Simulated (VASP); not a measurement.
# Band structure of HfS₂

HfS₂ (space group P3̄m1, No. 164), a = 3.635 Å and c = 5.837 Å. The plot shows bands calculated in VASP with the PBE functional (a plane-wave cutoff of 350 eV and 8 × 8 × 4 k-points). Dots are the computed points. Zero is the top of the valence band.

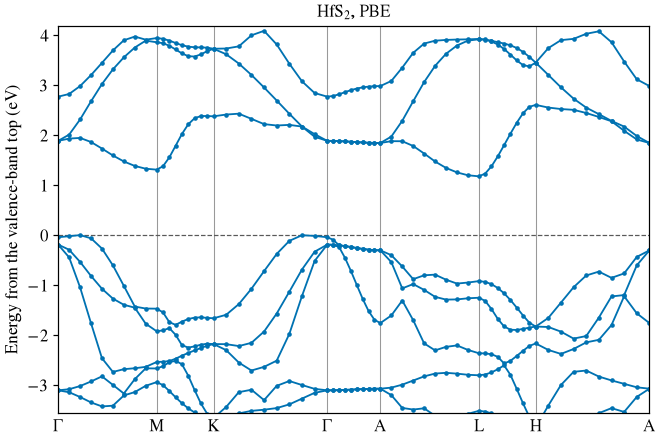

On the lines shown, the highest filled state is between Γ and M (about 22 % of the way from Γ), the lowest empty one at L. That makes an indirect gap of 1.18 eV. Vertical transitions start at 1.93 eV, between Γ and M (about 33 % of the way from Γ). Another maximum, between Γ and K (about 22 % of the way from Γ), lies only 2 meV lower. Gaps from PBE tend to fall short of measured ones, often by a third or more. No spin–orbit coupling is included, which for Hf changes the bands noticeably.

```
point  highest filled (eV)  lowest empty (eV)  difference (eV)
    Γ                −0.04               1.89             1.93
    M                −1.47               1.31             2.78
    K                −1.66               2.38             4.04
    A                −0.30               1.84             2.15
    L                −0.92               1.18             2.10
    H                −1.83               2.60             4.43
```

Run time: 29 s on 4 MPI ranks of AMD EPYC 7R43 (Zen 3), shared host (VASP, SCF and bands, PBE, HfS2, 3 atoms, k-mesh 8×8×4, cutoff 350 eV).
